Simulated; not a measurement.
# Heat capacity of RbCl from its phonons

RbCl in the cubic space group Pm3̄m, a = 3.785 Å. The phonons behind the curve were computed with LDA by linear response on a 4 × 4 × 4 mesh of wavevectors (a plane-wave cutoff of 420 eV and 8 × 8 × 8 k-points), at the computed lattice constants.

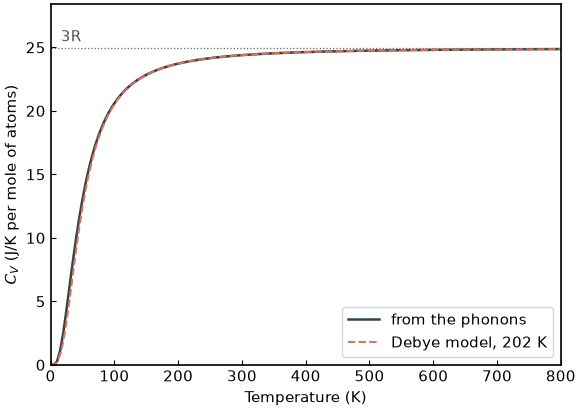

At 300 K the heat capacity is 24.4 J/K per mole of atoms, 98 % of the classical 3R = 24.9. It passes half of the classical value at 48 K. The highest phonon frequency is 183 cm⁻¹, which corresponds to 263 K: far below that temperature the stiffest modes are hardly excited. The dashed line is a Debye model with 202 K, taken from the second moment of the spectrum. It departs most near 30 K, where it is 1.1 J/K lower than the sum over the computed modes. All of this is harmonic, at constant volume.

RbCl normally takes another structure (Fm3̄m).

The run (DFPT phonons, LDA, RbCl, 2 atoms, k-mesh 8×8×8, cutoff 420 eV, q-mesh 4×4×4) took 79 s on 4 threads of Arm Neoverse V1, shared host.
